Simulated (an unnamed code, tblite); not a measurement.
**The cluster Mg₂Si: spin-state energies by level**

Aim: set other spin states of the cluster Mg₂Si against its singlet, on many levels of theory.

The runs use the unnamed code, Gaussian basis; as each input shows.

Plan: triplet, relaxed (GFN1-xTB, GFN2-xTB, PBE0-D4/def2-TZVP, PBE-D4/def2-TZVP, r2SCAN-D4/def2-TZVP, B3LYP-D4/def2-TZVP, BHLYP-D4/def2-TZVP, B97M-V/def2-TZVP, CAM-B3LYP-D4/def2-TZVP, ωB97X-V/def2-TZVP, HF/STO-3G, CCSD(T)/def2-TZVPP, MP2/def2-TZVP, RPA/def2-TZVP); quintet, relaxed (GFN1-xTB, GFN2-xTB, PBE0-D4/def2-TZVP, PBE-D4/def2-TZVP, r2SCAN-D4/def2-TZVP, B3LYP-D4/def2-TZVP, BHLYP-D4/def2-TZVP, B97M-V/def2-TZVP, CAM-B3LYP-D4/def2-TZVP, ωB97X-V/def2-TZVP, HF/STO-3G, CCSD(T)/def2-TZVPP, MP2/def2-TZVP, RPA/def2-TZVP); broken-symmetry singlet, at the geometry of the singlet (PBE0-D4/def2-TZVP, PBE-D4/def2-TZVP, r2SCAN-D4/def2-TZVP); the singlet's energies come from earlier runs.

## (1) The structure

The singlet was relaxed beforehand with B3LYP-D4/def2-TZVP. At that level it is the lowest of the isomers that a small search found.

3 atoms, charge 0, spin multiplicity 1.

Atoms are counted from 1 here; the program's logs count them from 0.

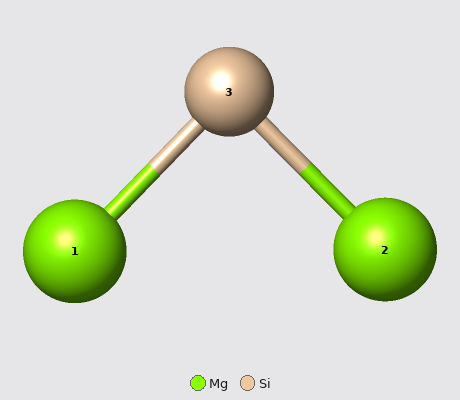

The structure; magnesium green, silicon light orange; atoms are numbered from 1 in the order of the file.

## (2) Relaxing the triplet

in.yaml

```yaml
crystal:
  periodic: [false, false, false]
  atoms:
    - {symbol: Mg, position_ang: [-1.850933, -0.022383, 0.158333]}
    - {symbol: Mg, position_ang: [1.393478, -0.633866, -1.052283]}
    - {symbol: Si, position_ang: [0.457444, 0.656239, 0.893950]}
basis:
  gaussian: {orbitals: def2-TZVP}
magnetization: {spin_polarized: true, initial_magnetization: 2}
hamiltonian: {xc: {name: B3LYP}, dispersion: d4}
scf: {omitted_lower_state_checks: [starts]}
output: {orbitals: {seedname: orbitals}}
relax: {f_tol: 0.02, max_steps: 100}
```

Command:

```
> dft run in.yaml --threads 4 --pin off --events-out ev --progress --plain --max-ram 3916MiB
```

The program printed (excerpt; [...] marks lines left out):

```text
Functional definition: B3LYP
  name "B3LYP"
  cite "Stephens, Devlin, Chabalowski & Frisch, J. Phys. Chem. 98, 11623 (1994) doi:10.1021/j100096a001"
  cite "Becke, Phys. Rev. A 38, 3098 (1988) doi:10.1103/PhysRevA.38.3098"
  cite "Lee, Yang & Parr, Phys. Rev. B 37, 785 (1988) doi:10.1103/PhysRevB.37.785"
  cite "Vosko, Wilk & Nusair, Can. J. Phys. 58, 1200 (1980) doi:10.1139/p80-159"
[...]
837 factors; their error is unknown
[...]
mean field -18765.84382836 eV, -689.6320407463 hartree, gradient 1.9e-5 eV, S^2 2.017486; 0 other end points of the search recorded, 0 dependent functions left out
[...]
reference -18765.84402095 eV, -689.6320478239 hartree; 20, 18 occupied and 81, 83 virtual orbitals, 837 factors
[...]
837 factors; their error is unknown
mean field -18765.87007702 eV, -689.6330053670 hartree, gradient 1.5e-5 eV, S^2 2.016263; 0 other end points of the search recorded, 0 dependent functions left out
[...]
reference -18765.87027182 eV, -689.6330125258 hartree; 20, 18 occupied and 81, 83 virtual orbitals, 837 factors
Total energy: -18766.10334823 eV, -689.6415779256 hartree
Atom 0 at    -1.893661    -0.038113     0.140173 Å, force     0.010502    -0.000158    -0.001307 eV/Å
Atom 1 at     1.406981    -0.660277    -1.091543 Å, force    -0.008255     0.003374     0.005687 eV/Å
Atom 2 at     0.486670     0.698380     0.951371 Å, force    -0.002247    -0.003216    -0.004380 eV/Å
Dipole moment:    -0.205188    -0.294456    -0.401122 e Å
Checks for a lower state left out: starts
```

It took 12 s on 4 threads of Arm Neoverse V1, shared host.

The steps of the relaxation: (the energy doesn't fall at every step)

```csv
step,energy from step 1 (eV),largest force component (eV/Å)
1,0.0000,0.5269
2,-0.0167,0.1142
3,-0.0327,0.0871
4,-0.0007,0.2766
5,-0.0455,0.0202
6,-0.0456,0.0105
```

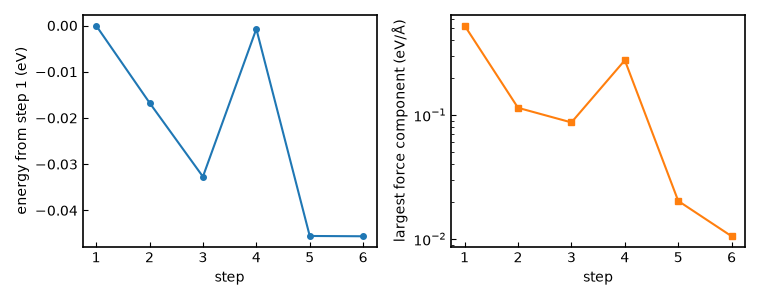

Energy and force, step by step.

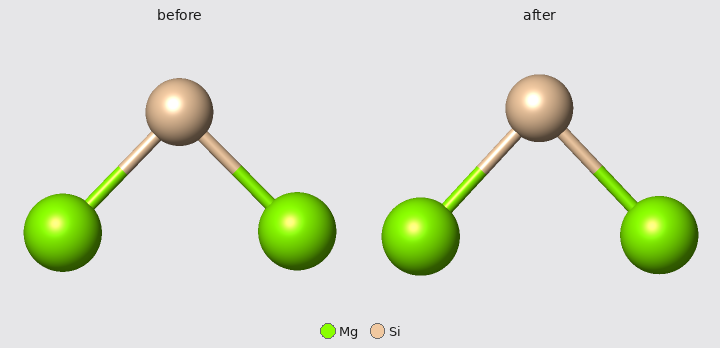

Before and after, at one scale.

Distances of close pairs at the start and the end, largest changes first:

```csv
bond,before (Å),after (Å),change (Å)
Mg2–Si3,2.516,2.620,+0.105
Mg1–Si3,2.516,2.620,+0.104
```

## (3) Triplet, GFN1-xTB

Tight binding, by tblite at 300 K electronic temperature and without a spin-polarisation term:

```python
tblite.interface.Calculator('GFN1-xTB', numbers, positions, charge=0, uhf=2).singlepoint()
```

Energy -86.2042 eV.

## (4) Triplet, GFN2-xTB

Tight binding, by tblite at 300 K electronic temperature and without a spin-polarisation term:

```python
tblite.interface.Calculator('GFN2-xTB', numbers, positions, charge=0, uhf=2).singlepoint()
```

Energy -71.9345 eV.

## (5) Triplet, PBE0-D4/def2-TZVP

start.molden holds the orbitals of an earlier run on this state, given as this run's starting guess.

in.yaml

```yaml
crystal:
  periodic: [false, false, false]
  atoms:
    - {symbol: Mg, position_ang: [-1.893661, -0.038113, 0.140173]}
    - {symbol: Mg, position_ang: [1.406981, -0.660277, -1.091543]}
    - {symbol: Si, position_ang: [0.486670, 0.698380, 0.951371]}
basis:
  gaussian: {orbitals: def2-TZVP, initial_orbitals: start.molden}
magnetization: {spin_polarized: true, initial_magnetization: 2}
hamiltonian: {xc: pbe0, dispersion: d4}
output: {orbitals: {seedname: orbitals}}
```

Same command.

The program printed (excerpt; [...] marks lines left out):

```text
Functional definition: PBE0
  name "PBE0"
  cite "Adamo & Barone, J. Chem. Phys. 110, 6158 (1999) doi:10.1063/1.478522"
  cite "Perdew, Burke & Ernzerhof, Phys. Rev. Lett. 77, 3865 (1996) doi:10.1103/PhysRevLett.77.3865"
  parent pbe
[...]
844 factors; their error is unknown
[...]
mean field -18755.30069667 eV, -689.2445878033 hartree, gradient 1.3e-5 eV, S^2 2.039518; 8 other end points of the search recorded, 0 dependent functions left out
reference -18755.30072329 eV, -689.2445887815 hartree; 20, 18 occupied and 81, 83 virtual orbitals, 844 factors
Total energy: -18755.41844586 eV, -689.2489150061 hartree
```

Run time: 7 s. Hardware: 4 threads of Arm Neoverse V1, shared host.

HOMO -4.29 eV, LUMO -2.84 eV (over both spins); ⟨S²⟩ 2.040 (pure: 2.00).

## (6) Triplet, PBE-D4/def2-TZVP

Changes to in.yaml since step 5:

```diff
@@ -9,3 +9,4 @@
 magnetization: {spin_polarized: true, initial_magnetization: 2}
-hamiltonian: {xc: pbe0, dispersion: d4}
+hamiltonian: {xc: pbe, dispersion: d4}
+scf: {omitted_lower_state_checks: [starts]}
 output: {orbitals: {seedname: orbitals}}
```

Launched as before.

The program printed (excerpt; [...] marks lines left out):

```text
Functional definition: PBE
  name "PBE"
  cite "Perdew, Burke & Ernzerhof, Phys. Rev. Lett. 77, 3865 (1996) doi:10.1103/PhysRevLett.77.3865"
  parent pbe
[...]
828 factors; their error is unknown
[...]
mean field -18753.82560548 eV, -689.1903792017 hartree, gradient 1.0e-5 eV, S^2 2.014464; 0 other end points of the search recorded, 0 dependent functions left out
reference -18753.82564091 eV, -689.1903805040 hartree; 20, 18 occupied and 81, 83 virtual orbitals, 828 factors
Total energy: -18753.96340934 eV, -689.1954434003 hartree
Checks for a lower state left out: starts
```

Run time: 1.1 s. Hardware: 4 threads of Arm Neoverse V1, shared host.

From the report: HOMO -3.65 eV, LUMO -3.31 eV (over both spins); ⟨S²⟩ 2.014 (pure: 2.00).

## (7) Triplet, r2SCAN-D4/def2-TZVP

Changes to in.yaml since step 6:

```diff
@@ -9,3 +9,3 @@
 magnetization: {spin_polarized: true, initial_magnetization: 2}
-hamiltonian: {xc: pbe, dispersion: d4}
+hamiltonian: {xc: r2scan, dispersion: d4}
 scf: {omitted_lower_state_checks: [starts]}
```

Launched as before.

The program printed (excerpt; [...] marks lines left out):

```text
Functional definition: r2SCAN
  name "r2SCAN"
  cite "Furness, Kaplan, Ning, Perdew & Sun, J. Phys. Chem. Lett. 11, 8208 (2020) doi:10.1021/acs.jpclett.0c02405"
  cite "Furness, Kaplan, Ning, Perdew & Sun, J. Phys. Chem. Lett. 11, 9248 (2020) doi:10.1021/acs.jpclett.0c03077"
  parent r2scan
[...]
828 factors; their error is unknown
[...]
mean field -18762.07467569 eV, -689.4935269406 hartree, gradient 1.7e-5 eV, S^2 2.088959; 0 other end points of the search recorded, 0 dependent functions left out
reference -18762.07469745 eV, -689.4935277404 hartree; 20, 18 occupied and 81, 83 virtual orbitals, 828 factors
Total energy: -18762.09959444 eV, -689.4944426880 hartree
Checks for a lower state left out: starts
```

Wall time 3.5 s (4 threads of Arm Neoverse V1, shared host).

Report: HOMO -3.88 eV, LUMO -3.34 eV (over both spins); ⟨S²⟩ 2.089 (pure: 2.00).

## (8) Triplet, B3LYP-D4/def2-TZVP

Changes to in.yaml since step 7:

```diff
@@ -9,3 +9,3 @@
 magnetization: {spin_polarized: true, initial_magnetization: 2}
-hamiltonian: {xc: r2scan, dispersion: d4}
+hamiltonian: {xc: {name: B3LYP}, dispersion: d4}
 scf: {omitted_lower_state_checks: [starts]}
```

Launched as before.

The program printed (excerpt; [...] marks lines left out):

```text
Functional definition: B3LYP
  name "B3LYP"
  cite "Stephens, Devlin, Chabalowski & Frisch, J. Phys. Chem. 98, 11623 (1994) doi:10.1021/j100096a001"
  cite "Becke, Phys. Rev. A 38, 3098 (1988) doi:10.1103/PhysRevA.38.3098"
  cite "Lee, Yang & Parr, Phys. Rev. B 37, 785 (1988) doi:10.1103/PhysRevB.37.785"
  cite "Vosko, Wilk & Nusair, Can. J. Phys. 58, 1200 (1980) doi:10.1139/p80-159"
[...]
837 factors; their error is unknown
[...]
mean field -18765.87007705 eV, -689.6330053681 hartree, gradient 2.0e-5 eV, S^2 2.016263; 0 other end points of the search recorded, 0 dependent functions left out
reference -18765.87027185 eV, -689.6330125269 hartree; 20, 18 occupied and 81, 83 virtual orbitals, 837 factors
Total energy: -18766.10334823 eV, -689.6415779256 hartree
Checks for a lower state left out: starts
```

Wall time 1.5 s (4 threads of Arm Neoverse V1, shared host).

Report: HOMO -4.07 eV, LUMO -2.86 eV (over both spins); ⟨S²⟩ 2.016 (pure: 2.00).

## (9) Triplet, BHLYP-D4/def2-TZVP

Changes to in.yaml since step 8:

```diff
@@ -9,3 +9,3 @@
 magnetization: {spin_polarized: true, initial_magnetization: 2}
-hamiltonian: {xc: {name: B3LYP}, dispersion: d4}
+hamiltonian: {xc: {name: BHLYP}, dispersion: d4}
 scf: {omitted_lower_state_checks: [starts]}
```

Same command.

The program printed (excerpt; [...] marks lines left out):

```text
Functional definition: BHLYP
  name "BHLYP"
  cite "Becke, J. Chem. Phys. 98, 1372 (1993) doi:10.1063/1.464304"
  cite "Becke, Phys. Rev. A 38, 3098 (1988) doi:10.1103/PhysRevA.38.3098"
  cite "Lee, Yang & Parr, Phys. Rev. B 37, 785 (1988) doi:10.1103/PhysRevB.37.785"
[...]
924 factors; their error is unknown
[...]
mean field -18764.07619257 eV, -689.5670813291 hartree, gradient 7.4e-6 eV, S^2 2.056129; 0 other end points of the search recorded, 0 dependent functions left out
reference -18764.07632344 eV, -689.5670861387 hartree; 20, 18 occupied and 81, 83 virtual orbitals, 924 factors
Total energy: -18764.33334386 eV, -689.5765314648 hartree
Checks for a lower state left out: starts
```

Run time: 3.1 s. Hardware: 4 threads of Arm Neoverse V1, shared host.

From the report: HOMO -4.72 eV, LUMO -2.09 eV (over both spins); ⟨S²⟩ 2.056 (pure: 2.00).

## (10) Triplet, B97M-V/def2-TZVP

Changes to in.yaml since step 9:

```diff
@@ -9,3 +9,3 @@
 magnetization: {spin_polarized: true, initial_magnetization: 2}
-hamiltonian: {xc: {name: BHLYP}, dispersion: d4}
+hamiltonian: {xc: {name: B97M-V}}
 scf: {omitted_lower_state_checks: [starts]}
```

Launched as before.

The program printed (excerpt; [...] marks lines left out):

```text
Functional definition: B97M-V
  name "B97M-V"
  cite "Mardirossian & Head-Gordon, J. Chem. Phys. 142, 074111 (2015) doi:10.1063/1.4907719"
  cite "Becke, J. Chem. Phys. 107, 8554 (1997) doi:10.1063/1.475007"
  cite "Vydrov & Van Voorhis, J. Chem. Phys. 133, 244103 (2010) doi:10.1063/1.3521275"
  # Of w^i u^j: cxij and so on, Table III.
[...]
  gx(w, u) = cx00 + cx01*u + cx02*u^2 + (cx10 + cx11*u)*w
[...]
      + integral(e_c_pw_mod_opposite_spin*gos(b97_w_opposite, b97_u_opposite)) + vv10(b, c)
[...]
828 factors; their error is unknown
[...]
mean field -18759.78819121 eV, -689.4095001858 hartree, gradient 1.7e-5 eV, S^2 2.021336; 0 other end points of the search recorded, 0 dependent functions left out
reference -18759.78824380 eV, -689.4095021185 hartree; 20, 18 occupied and 81, 83 virtual orbitals, 828 factors
Total energy: -18759.78824380 eV, -689.4095021185 hartree
Checks for a lower state left out: starts
```

Run time: 4.3 s. Hardware: 4 threads of Arm Neoverse V1, shared host.

From the report: HOMO -3.65 eV, LUMO -3.30 eV (over both spins); ⟨S²⟩ 2.021 (pure: 2.00).

## (11) Triplet, CAM-B3LYP-D4/def2-TZVP

Changes to in.yaml since step 10:

```diff
@@ -9,3 +9,3 @@
 magnetization: {spin_polarized: true, initial_magnetization: 2}
-hamiltonian: {xc: {name: B97M-V}}
+hamiltonian: {xc: {name: CAM-B3LYP}, dispersion: d4}
 scf: {omitted_lower_state_checks: [starts]}
```

Same command.

The program printed (excerpt; [...] marks lines left out):

```text
Functional definition: CAM-B3LYP
  name "CAM-B3LYP"
  cite "Yanai, Tew & Handy, Chem. Phys. Lett. 393, 51 (2004) doi:10.1016/j.cplett.2004.06.011"
  cite "Iikura, Tsuneda, Yanai & Hirao, J. Chem. Phys. 115, 3540 (2001) doi:10.1063/1.1383587"
  cite "Becke, Phys. Rev. A 38, 3098 (1988) doi:10.1103/PhysRevA.38.3098"
  cite "Lee, Yang & Parr, Phys. Rev. B 37, 785 (1988) doi:10.1103/PhysRevB.37.785"
[...]
837 factors; their error is unknown
249 factors; integrals over basis functions are off by at most 2.8e-5 eV
[...]
mean field -18763.95958100 eV, -689.5627959332 hartree, gradient 6.4e-6 eV, S^2 2.055794; 0 other end points of the search recorded, 0 dependent functions left out
reference -18763.95967519 eV, -689.5627993944 hartree; 20, 18 occupied and 81, 83 virtual orbitals, 837 factors
Total energy: -18764.08618036 eV, -689.5674483737 hartree
Checks for a lower state left out: starts
```

Wall time 3.4 s (4 threads of Arm Neoverse V1, shared host).

HOMO -5.10 eV, LUMO -1.94 eV (over both spins); ⟨S²⟩ 2.056 (pure: 2.00).

## (12) Triplet, ωB97X-V/def2-TZVP

Changes to in.yaml since step 11:

```diff
@@ -9,3 +9,3 @@
 magnetization: {spin_polarized: true, initial_magnetization: 2}
-hamiltonian: {xc: {name: CAM-B3LYP}, dispersion: d4}
+hamiltonian: {xc: {name: wB97X-V}}
 scf: {omitted_lower_state_checks: [starts]}
```

Launched as before.

The program printed (excerpt; [...] marks lines left out):

```text
Functional definition: wB97X-V
  name "wB97X-V"
  cite "Mardirossian & Head-Gordon, Phys. Chem. Chem. Phys. 16, 9904 (2014) doi:10.1039/C3CP54374A"
  cite "Becke, J. Chem. Phys. 107, 8554 (1997) doi:10.1063/1.475007"
  cite "Vydrov & Van Voorhis, J. Chem. Phys. 133, 244103 (2010) doi:10.1063/1.3521275"
[...]
      + integral(e_c_pw_opposite_spin*poly(b97_u_opposite, cos0, cos1)) + vv10(b, c)
[...]
828 factors; their error is unknown
202 factors; integrals over basis functions are off by at most 2.5e-5 eV
[...]
mean field -18760.30846495 eV, -689.4286198932 hartree, gradient 7.8e-6 eV, S^2 2.072019; 1 other end points of the search recorded, 0 dependent functions left out
reference -18760.30846465 eV, -689.4286198822 hartree; 20, 18 occupied and 81, 83 virtual orbitals, 828 factors
Total energy: -18760.30846465 eV, -689.4286198822 hartree
Checks for a lower state left out: starts
```

Run time: 19 s. Hardware: 4 threads of Arm Neoverse V1, shared host.

Report: HOMO -5.79 eV, LUMO -1.25 eV (over both spins); ⟨S²⟩ 2.072 (pure: 2.00); the next solution that the search met lies 0.006 eV higher.

## (13) Triplet, HF/STO-3G

Changes to in.yaml since step 12:

```diff
@@ -7,5 +7,5 @@
 basis:
-  gaussian: {orbitals: def2-TZVP, initial_orbitals: start.molden}
+  gaussian: {orbitals: STO-3G}
 magnetization: {spin_polarized: true, initial_magnetization: 2}
-hamiltonian: {xc: {name: wB97X-V}}
+hamiltonian: {xc: hf}
 scf: {omitted_lower_state_checks: [starts]}
```

Launched as before.

The program printed (excerpt; [...] marks lines left out):

```text
Functional definition: HF
  name "HF"
  cite "Fock, Z. Phys. 61, 126 (1930) doi:10.1007/BF01340294"
  parent pbe
[...]
262 factors; integrals over basis functions are off by at most 1.2e-4 eV
[...]
mean field -18491.52377943 eV, -679.5509648890 hartree, gradient 1.9e-5 eV, S^2 2.424444; 2 other end points of the search recorded, 0 dependent functions left out
reference -18491.52377943 eV, -679.5509648890 hartree; 20, 18 occupied and 7, 9 virtual orbitals, 262 factors
Total energy: -18491.52377943 eV, -679.5509648890 hartree
Checks for a lower state left out: starts
```

Run time: 0.2 s. Hardware: 4 threads of Arm Neoverse V1, shared host.

HOMO 0.52 eV, LUMO 8.42 eV (over both spins); ⟨S²⟩ 2.424 (pure: 2.00); the next solution that the search met lies 0.245 eV higher. Doubts: spin contamination, highest occupied level lies above zero.

[end of part 1 of 3]
